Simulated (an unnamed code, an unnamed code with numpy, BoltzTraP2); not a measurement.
## Rb2Te: Seebeck coefficient, 600 K against p-type doping, fitted and tested on a withheld row

System: Rb2Te, 2 Rb and 1 Te in the cell, space group Fm-3m. Cell as run: a = 5.844, b = 5.844, c = 5.844 Å, angles 60.0, 60.0, 60.0°, 3 atoms. From the study “Rb2Te: band edges, effective masses and transport”.

Method: DFT LDA, scalar-relativistic, plane waves, PAW (unnamed code). Settings shared by all rows: cutoff 420 eV. Semilocal functionals usually give gaps that are too small, and light masses that are too light along with them. Spin–orbit coupling is left out, which can shift and split bands of the heavier elements.

Boltzmann transport in rigid bands with a constant relaxation time, without phonon drag. Mean of the diagonal.

Computed values, one withheld:

```
p-type doping (cm⁻³)  Seebeck coefficient, 600 K (μV/K)
            1.000e17                             1069.1
            1.000e18                              870.6
            3.000e18                              776.0
            1.000e19                              672.2
            3.000e19                              577.5
            1.000e20                                  ?
            3.000e20                              379.1
            1.000e21                              275.2
```

**Question.** Fit the rows given and predict the Seebeck coefficient, 600 K at p-type doping = 1.000e20 cm⁻³.

**Law.** For a non-degenerate semiconductor the Seebeck coefficient moves by (k/e) ln 10 = 198 μV/K for each decade of carriers, a straight line in log10 n. Only rows with |S| over 200 μV/K (a picked bound, near the onset of degeneracy) and past any maximum of |S| are used. In symbols, S = c0 + c1 log10 n, with Seebeck coefficient, 600 K in μV/K.

**Fit.** Least squares on 7 rows: the means are 19.0616 for log10 n and 659.957 for the value; the sums about the means are Sxx = 11.656 and Sxy = -2313.29. So c1 = Sxy/Sxx = -198.463 and c0 = 659.957 − c1 × 19.0616 = 4442.97.

```csv
p-type doping (cm⁻³),log10 n,computed,fit,computed − fit
1.000e17,17,1069.1,1069.10,0.00
1.000e18,18,870.6,870.64,-0.04
3.000e18,18.477,776.0,775.97,0.03
1.000e19,19,672.2,672.17,0.03
3.000e19,19.477,577.5,577.51,-0.01
3.000e20,20.477,379.1,379.04,0.06
1.000e21,21,275.2,275.25,-0.05
```

The slope is -198 μV/K a decade, 100 % of the non-degenerate 198.

**Prediction.** At p-type doping = 1.000e20 cm⁻³, log10 n = 20, so the law predicts 473.71 μV/K. The computed value is 473.8 μV/K, 0.09 above the prediction (under 0.1 % of it). The row lies between fitted rows, so this is an interpolation. The miss is 2.6 times the rms residual of the fit, 0.03.

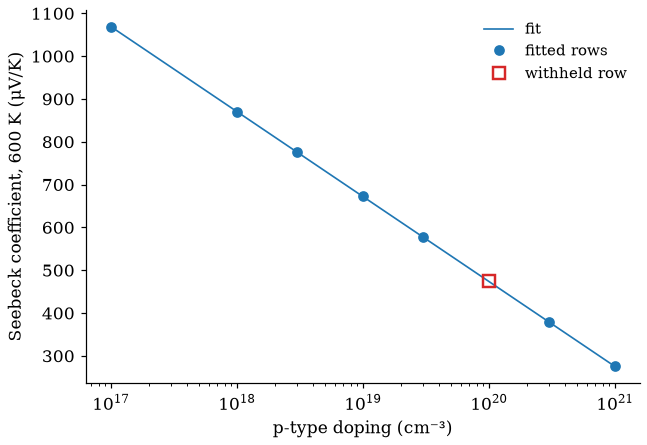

The rows, the fitted law and the withheld row.

Wall times in the study that this comes from, which may hold more runs than are used here (unnamed code, LDA, Rb2Te, 3 atoms, cutoff 420 eV), all on 2 threads of Arm Neoverse V1, shared host:

| run | k-mesh | dense mesh | runs | wall time |
| --- | --- | --- | --- | --- |
| SCF | 4×4×4 | – | 1 | 0.99 s |
| cell relaxation | 6×6×6 | – | 3 | 3.7 to 8.7 s each |
| SCF | 6×6×6 | – | 1 | 16 s |
| SCF, dense-mesh levels and bands, from a saved state | 6×6×6 | 12×12×12 | 1 | 8.1 s |
| SCF and states at listed k-points, from a saved state | 6×6×6 | – | 1 | 12 s |

[Launcher and loader lines and one remark on files are left out of these logs.]

[Logs are printed without paths, hosts, clocks, repeated set-up lines and the standing remarks that a program may print on its own settings, such as how far it seeks lower states.]

[Hosts, paths, dates, database ids (printed as entryN), source tags and the programs' standing remarks are cut or masked in the printed files.]
